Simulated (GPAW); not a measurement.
# Cost against accuracy in the optics of SiNi3

How far do the settings move the optical read-outs of SiNi3? The cell comes from an older database entry, whose edges can differ from later determinations, mostly by under a per cent.

Program: GPAW 26.7.0. Level of theory: DFT, PBE, plane-wave PAW (GPAW data sets), scalar-relativistic, RPA, optical limit. Results are calculated unless marked as measured.

The database entry behind the starting cell differs from later determinations by our own check (an axis about 0.9 % long against later determinations), so it need not match the best structure at ambient conditions.

### Step 1. The starting structure

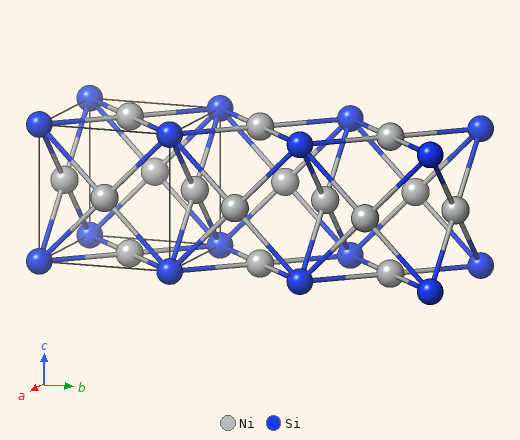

The cell as given, slightly off an axis (nickel light grey, silicon blue). 1×3×1 cells are drawn. Some periodic images of atoms are drawn too.

Coordinates:

```cif
data_structure
_symmetry_space_group_name_H-M 'Pm-3m'
_symmetry_Int_Tables_number 221
_cell_length_a 3.5420
_cell_length_b 3.5420
_cell_length_c 3.5420
_cell_angle_alpha 90.000
_cell_angle_beta 90.000
_cell_angle_gamma 90.000
_cell_volume 44.44
loop_
_atom_site_label
_atom_site_type_symbol
_atom_site_symmetry_multiplicity
_atom_site_Wyckoff_symbol
_atom_site_fract_x
_atom_site_fract_y
_atom_site_fract_z
_atom_site_occupancy
Ni1 Ni 3 c 0.50000 0.50000 0.00000 1
Si1 Si 1 a 0.00000 0.00000 0.00000 1
```

### Step 2. Dielectric function, RPA

Transitions between filled and empty bands, summed over the zone, give the optical response, so mesh, band count and broadening shape it.

The induced potential is part of this response.

Input file df.py:

```python
from gpaw.response.df import DielectricFunction

df = DielectricFunction('full.gpw', frequencies={'type': 'nonlinear', 'domega0': 0.03, 'omega2': 8},
                        ecut=50,
                        eta=0.05,
                        nbands=50,
                        rate=0.03,
                        txt='df.txt')
for direction in ['x']:
    df.get_dielectric_function(xc='RPA', direction=direction, filename=f'df_{direction}.csv')
```

On the command line:

```
$ OMP_NUM_THREADS=1 python df.py
```

Numbers of over 12 decimals in the logs are rounded to 6 here.

Output:

```text
Using integrator: PointIntegrator
NonLinearFrequencyDescriptor(from 0.000 to 96.040 eV, 537 points)
Nonperiodic BCs:  [False False False]
Using integrator: PointIntegrator
NonLinearFrequencyDescriptor(from 0.000 to 96.040 eV, 537 points)
Nonperiodic BCs:  [False False False]
Using integrator: PointIntegrator

Calculating chi0 body with:
    Ground state adapter containing:
    Number of spins: 2
    Number of kpoints: 1000
    Number of irreducible kpoints: 56
    Number of completely occupied states: 22
    Number of partially occupied states: 28

[...]
Integral kind: spectral function wings

Calculating drude chi0 with:
    Number of frequency points:537
    Plasma frequency decay rate: 0.03 eV

    Ground state adapter containing:
    Number of spins: 2
    Number of kpoints: 1000
    Number of irreducible kpoints: 56
    Number of completely occupied states: 22
    Number of partially occupied states: 28

Symmetries of q_c:
    Direct symmetries (Uq -> q): 48
    Indirect symmetries (TUq -> q): 0
In total 48 allowed symmetries.

56 groups of equivalent kpoints. 94.400000% reduction.

Integral kind: intraband
Plasma frequency:
[[1.53-0.j 0.  -0.j 0.  +0.j]
 [0.  +0.j 1.53-0.j 0.  +0.j]
 [0.  +0.j 0.  +0.j 1.53-0.j]]
```

The job ended after 43 s (1 thread of Intel Xeon Platinum 8375C at 2.90GHz (Ice Lake), shared host; peak memory 0.26 GiB).

The Im ε, E ∥ x has structure finer than the step of the table below, so its rows give means over 1 eV, whole bins alone (the curve runs from 0.305 to 15.0 eV). Peaks (eV: height): 1.0: 89.6, 1.4: 65.7.

Sum at mesh points, not converged in k. Table of Im ε, E ∥ x by photon energy; means over each step:

```
photon energy (eV)  Im ε, E ∥ x
                 1         50.4
                 2         25.4
                 3         8.60
                 4         7.85
                 5         9.12
                 6         8.05
                 7         5.85
                 8         4.72
                 9         4.15
                10         3.32
                11         2.26
                12         1.58
                13         1.68
                14         1.26
```

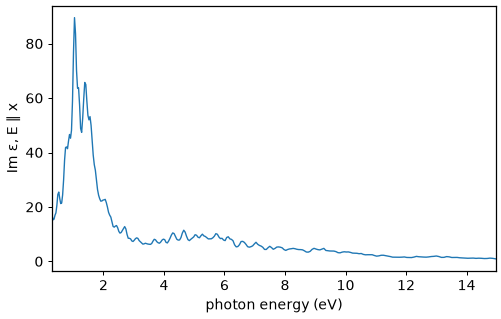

Im ε, E ∥ x against photon energy.

### Step 3. Local-field cutoff, 15 eV

Local fields come from the short-wavelength part of the response; the cutoff sets how many plane waves describe it.

df.py: that of step 2 with these lines changed.

```diff
@@ -3,3 +3,3 @@
 df = DielectricFunction('full.gpw', frequencies={'type': 'nonlinear', 'domega0': 0.03, 'omega2': 8},
-                        ecut=50,
+                        ecut=15,
                         eta=0.05,
```

On the command line:

```
$ OMP_NUM_THREADS=1 python df.py
```

Output:

```text
Using integrator: PointIntegrator
NonLinearFrequencyDescriptor(from 0.000 to 96.040 eV, 537 points)
Nonperiodic BCs:  [False False False]
Using integrator: PointIntegrator
NonLinearFrequencyDescriptor(from 0.000 to 96.040 eV, 537 points)
Nonperiodic BCs:  [False False False]
Using integrator: PointIntegrator

Calculating chi0 body with:
    Ground state adapter containing:
    Number of spins: 2
    Number of kpoints: 1000
    Number of irreducible kpoints: 56
    Number of completely occupied states: 22
    Number of partially occupied states: 28

[...]
Integral kind: spectral function wings

Calculating drude chi0 with:
    Number of frequency points:537
    Plasma frequency decay rate: 0.03 eV

    Ground state adapter containing:
    Number of spins: 2
    Number of kpoints: 1000
    Number of irreducible kpoints: 56
    Number of completely occupied states: 22
    Number of partially occupied states: 28

Symmetries of q_c:
    Direct symmetries (Uq -> q): 48
    Indirect symmetries (TUq -> q): 0
In total 48 allowed symmetries.

56 groups of equivalent kpoints. 94.400000% reduction.

Integral kind: intraband
Plasma frequency:
[[1.53-0.j 0.  -0.j 0.  +0.j]
 [0.  +0.j 1.53-0.j 0.  +0.j]
 [0.  +0.j 0.  +0.j 1.53-0.j]]
```

Run time: 39 s. Hardware: 1 thread; peak memory 0.25 GiB.

The local-field cutoff is low, so local fields may not be converged.

The Im ε has structure finer than the step of the table below, so its rows give means over 1 eV, whole bins alone (the curve runs from 0.305 to 15.0 eV). Peaks (eV: height): base run 1.0: 89.6, 1.4: 65.7; local-field cutoff, 15 eV 1.0: 89.6, 1.4: 65.6.

The runs together. Im ε against photon energy; means over each step:

```
photon energy (eV)  base run  local-field cutoff, 15 eV
                 1      50.4                       50.4
                 2      25.4                       25.4
                 3      8.60                       8.60
                 4      7.85                       7.89
                 5      9.12                       9.25
                 6      8.05                       8.05
                 7      5.85                       5.83
                 8      4.72                       4.71
                 9      4.15                       4.13
                10      3.32                       3.30
                11      2.26                       2.24
                12      1.58                       1.58
                13      1.68                       1.67
                14      1.26                       1.25
```

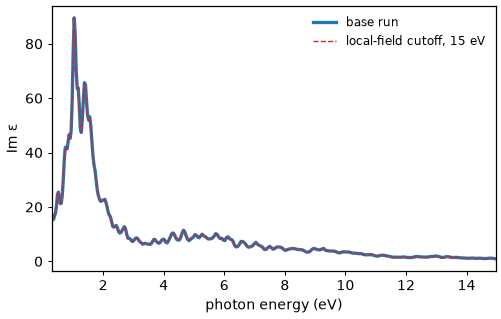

Im ε against photon energy.

### Step 4. Fewer bands

The geometry of step 2 again, with the band count changed.

How many empty bands does the window need?

df.py: that of step 3 with these lines changed.

```diff
@@ -3,5 +3,5 @@
 df = DielectricFunction('full.gpw', frequencies={'type': 'nonlinear', 'domega0': 0.03, 'omega2': 8},
-                        ecut=15,
+                        ecut=50,
                         eta=0.05,
-                        nbands=50,
+                        nbands=34,
                         rate=0.03,
```

On the command line:

```
$ OMP_NUM_THREADS=1 python df.py
```

Output:

```text
Using integrator: PointIntegrator
NonLinearFrequencyDescriptor(from 0.000 to 80.325 eV, 520 points)
Nonperiodic BCs:  [False False False]
Using integrator: PointIntegrator
NonLinearFrequencyDescriptor(from 0.000 to 80.325 eV, 520 points)
Nonperiodic BCs:  [False False False]
Using integrator: PointIntegrator

Calculating chi0 body with:
    Ground state adapter containing:
    Number of spins: 2
    Number of kpoints: 1000
    Number of irreducible kpoints: 56
    Number of completely occupied states: 22
    Number of partially occupied states: 28

[...]
Integral kind: spectral function wings

Calculating drude chi0 with:
    Number of frequency points:520
    Plasma frequency decay rate: 0.03 eV

    Ground state adapter containing:
    Number of spins: 2
    Number of kpoints: 1000
    Number of irreducible kpoints: 56
    Number of completely occupied states: 22
    Number of partially occupied states: 28

Symmetries of q_c:
    Direct symmetries (Uq -> q): 48
    Indirect symmetries (TUq -> q): 0
In total 48 allowed symmetries.

56 groups of equivalent kpoints. 94.400000% reduction.

Integral kind: intraband
Plasma frequency:
[[1.53-0.j 0.  -0.j 0.  +0.j]
 [0.  +0.j 1.53-0.j 0.  +0.j]
 [0.  +0.j 0.  +0.j 1.53-0.j]]
```

It took 23 s on 1 thread; peak memory 0.26 GiB.

The runs together. The Im ε by photon energy; read off at these points:

```
photon energy (eV)  base run  fewer bands
               1.0      71.3         71.1
               1.4      65.4         65.2
               2.0      22.6         22.6
               3.0      7.57         7.57
               4.0      8.09         8.06
               5.0      9.30         9.38
               6.0      7.72         7.76
               7.0      6.57         6.60
               8.0      4.18         4.17
               9.0      4.63         4.60
              10.0      3.48         3.46
              11.0      2.02         1.96
              12.0      1.51         1.19
              13.0      1.98            -
              14.0      1.17            -
```

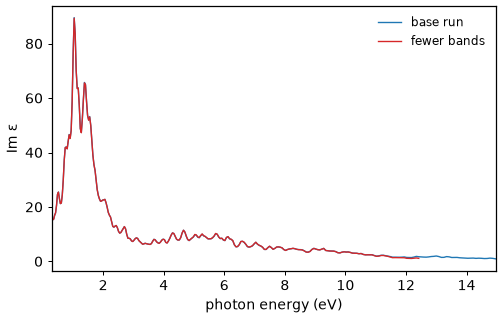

Im ε, plotted against photon energy.

The most distinct maxima of the Im ε (base run) lie at 1.04 and 1.38 eV, the highest at 1.04 eV.

### Step 5. Another setting tried

In this try the input is made faulty on purpose, to show what that does.

df.py: that of step 4 with these lines changed.

```diff
@@ -4,4 +4,4 @@
                         ecut=50,
-                        eta=0.05,
-                        nbands=34,
+                        eta=2.0,
+                        nbands=50,
                         rate=0.03,
```

On the command line:

```
$ OMP_NUM_THREADS=1 python df.py
```

Output:

```text
Using integrator: PointIntegrator
NonLinearFrequencyDescriptor(from 0.000 to 96.040 eV, 537 points)
Nonperiodic BCs:  [False False False]
Using integrator: PointIntegrator
NonLinearFrequencyDescriptor(from 0.000 to 96.040 eV, 537 points)
Nonperiodic BCs:  [False False False]
Using integrator: PointIntegrator

Calculating chi0 body with:
    Ground state adapter containing:
    Number of spins: 2
    Number of kpoints: 1000
    Number of irreducible kpoints: 56
    Number of completely occupied states: 22
    Number of partially occupied states: 28

    Linear response parametrization:
    q_c: [0.0, 0.0, 0.0]
    Number of frequency points: 537
    Planewave cutoff: 50.0
    Number of bands: 50
    Number of planewaves: 33
    Broadening (eta): 2.0

Integrating chi0 body.

Symmetries of q_c:
    Direct symmetries (Uq -> q): 48
    Indirect symmetries (TUq -> q): 0
In total 48 allowed symmetries.

56 groups of equivalent kpoints. 94.400000% reduction.

Integral kind: spectral function

Calculating chi0 optical extensions with:
    Ground state adapter containing:
    Number of spins: 2
    Number of kpoints: 1000
    Number of irreducible kpoints: 56
    Number of completely occupied states: 22
    Number of partially occupied states: 28

    Linear response parametrization:
    Number of frequency points: 537
    Planewave cutoff: 50.0
    Number of bands: 50
    Number of planewaves: 33
    Broadening (eta): 2.0
Integrating chi0 head and wings.

Symmetries of q_c:
    Direct symmetries (Uq -> q): 48
    Indirect symmetries (TUq -> q): 0
In total 48 allowed symmetries.

56 groups of equivalent kpoints. 94.400000% reduction.

Integral kind: spectral function wings

Calculating drude chi0 with:
    Number of frequency points:537
    Plasma frequency decay rate: 0.03 eV

    Ground state adapter containing:
    Number of spins: 2
    Number of kpoints: 1000
    Number of irreducible kpoints: 56
    Number of completely occupied states: 22
    Number of partially occupied states: 28

Symmetries of q_c:
    Direct symmetries (Uq -> q): 48
    Indirect symmetries (TUq -> q): 0
In total 48 allowed symmetries.

56 groups of equivalent kpoints. 94.400000% reduction.

Integral kind: intraband
Plasma frequency:
[[1.53-0.j 0.  -0.j 0.  +0.j]
 [0.  +0.j 1.53-0.j 0.  +0.j]
 [0.  +0.j 0.  +0.j 1.53-0.j]]
```

The job ended after 42 s (1 thread; peak memory 0.26 GiB).

The run finished. A setting was moved off its sound value on purpose, so it serves as a test and not as the result.

The fault put into the input: a broadening of electronvolts.

The base run's input doesn't have this fault.

The Im ε has structure finer than the step of the table below, so its rows give means over 1 eV, whole bins alone (the curve runs from 0.305 to 15.0 eV). Peaks (eV: height): sound run 1.0: 89.6, 1.4: 65.7; this run 2.0: 9.81.

The runs together. Im ε against photon energy; means over each step:

```
photon energy (eV)  sound run  this run
                 1       50.4      7.44
                 2       25.4      9.67
                 3       8.60      8.73
                 4       7.85      7.49
                 5       9.12      6.66
                 6       8.05      5.91
                 7       5.85      5.11
                 8       4.72      4.36
                 9       4.15      3.71
                10       3.32      3.11
                11       2.26      2.57
                12       1.58      2.13
                13       1.68      1.79
                14       1.26      1.51
```

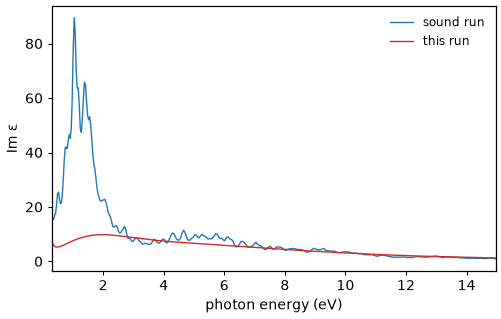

Im ε, plotted against photon energy.

### Step 6. Broadening, 0.3 eV

The broadening is typed; it stands in for lifetimes and for the finite mesh, and it sets peak heights.

df.py: that of step 5 with these lines changed.

```diff
@@ -4,3 +4,3 @@
                         ecut=50,
-                        eta=2.0,
+                        eta=0.3,
                         nbands=50,
```

On the command line:

```
$ OMP_NUM_THREADS=1 python df.py
```

Output:

```text
Using integrator: PointIntegrator
NonLinearFrequencyDescriptor(from 0.000 to 96.040 eV, 537 points)
Nonperiodic BCs:  [False False False]
Using integrator: PointIntegrator
NonLinearFrequencyDescriptor(from 0.000 to 96.040 eV, 537 points)
Nonperiodic BCs:  [False False False]
Using integrator: PointIntegrator

Calculating chi0 body with:
    Ground state adapter containing:
    Number of spins: 2
    Number of kpoints: 1000
    Number of irreducible kpoints: 56
    Number of completely occupied states: 22
    Number of partially occupied states: 28

[...]
Integral kind: spectral function wings

Calculating drude chi0 with:
    Number of frequency points:537
    Plasma frequency decay rate: 0.03 eV

    Ground state adapter containing:
    Number of spins: 2
    Number of kpoints: 1000
    Number of irreducible kpoints: 56
    Number of completely occupied states: 22
    Number of partially occupied states: 28

Symmetries of q_c:
    Direct symmetries (Uq -> q): 48
    Indirect symmetries (TUq -> q): 0
In total 48 allowed symmetries.

56 groups of equivalent kpoints. 94.400000% reduction.

Integral kind: intraband
Plasma frequency:
[[1.53-0.j 0.  -0.j 0.  +0.j]
 [0.  +0.j 1.53-0.j 0.  +0.j]
 [0.  +0.j 0.  +0.j 1.53-0.j]]
```

It took 45 s on 1 thread; peak memory 0.26 GiB.

The Im ε has structure finer than the step of the table below, so its rows give means over 1 eV, whole bins alone (the curve runs from 0.305 to 15.0 eV). Peaks (eV: height): base run 1.0: 89.6, 1.4: 65.7; broadening, 0.3 eV 1.1: 44.0.

The runs together. Table of Im ε by photon energy; means over each step:

```
photon energy (eV)  base run  broadening, 0.3 eV
                 1      50.4                36.7
                 2      25.4                24.1
                 3      8.60                10.0
                 4      7.85                8.16
                 5      9.12                8.64
                 6      8.05                7.70
                 7      5.85                5.81
                 8      4.72                4.70
                 9      4.15                4.08
                10      3.32                3.29
                11      2.26                2.34
                12      1.58                1.74
                13      1.68                1.66
                14      1.26                1.32
```

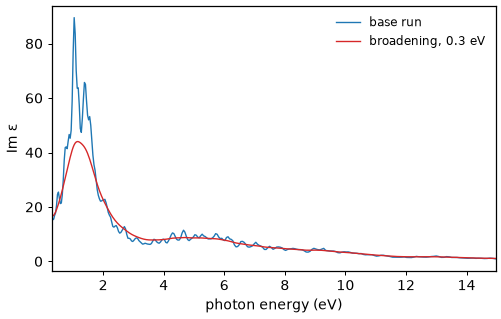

Im ε against photon energy.

(Part 1 of 2 ends here.)

[Machine, clock and banner lines and Python warnings are left out of the logs.]

[Logs are printed without paths, hosts, clocks, repeated set-up lines and the standing remarks that a program may print on its own settings, such as how far it seeks lower states.]

[Hosts, paths, dates, database ids (printed as entryN), source tags and the programs' standing remarks are cut or masked in the printed files.]
